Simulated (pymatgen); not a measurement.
# Powder pattern of CaSi₂

CaSi₂ is trigonal, space group R3̄m (No. 166). The X-ray powder pattern was calculated from the crystal structure from 0° to 30° for X-rays of 0.6199 Å (kinematic theory, neutral, spherical atoms, the atoms at rest). Lines under 0.5 % of the strongest are left out.

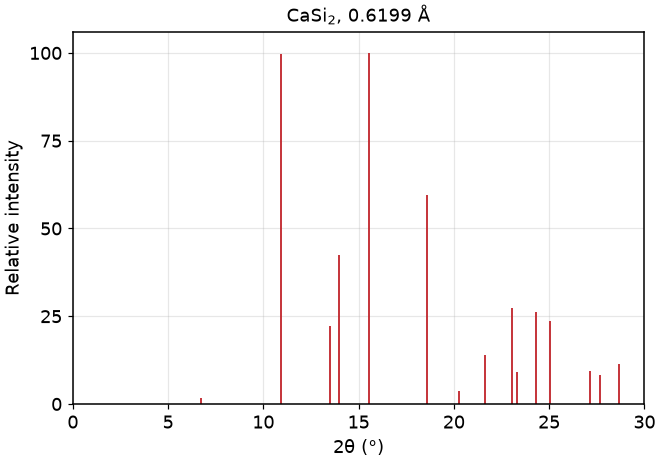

**What d belongs to the highest line, at 2θ = 15.54°?** d = λ / (2 sin θ) = 0.6199 / (2 × sin 7.770°) = 2.293 Å; the planes are (015).

**Where would the line at 23.04° stand with Cu Kα radiation (1.54184 Å)?** The spacing stays at 1.552 Å, so sin θ = 1.54184 / (2 × 1.552) = 0.4967 and 2θ = 59.6°.

**(110) stands at 18.59° and (006) at 13.49°. What are a and c of this trigonal cell?** (110) gives a = d√(4(h² + hk + k²)/3) = 1.919 × 2.000 = 3.84 Å; (006) gives c = 6d = 6 × 2.639 = 15.83 Å.

Measured cost: 1.3 s on 1 thread of Arm Neoverse V2, shared host (pymatgen, X-ray powder pattern, CaSi2).
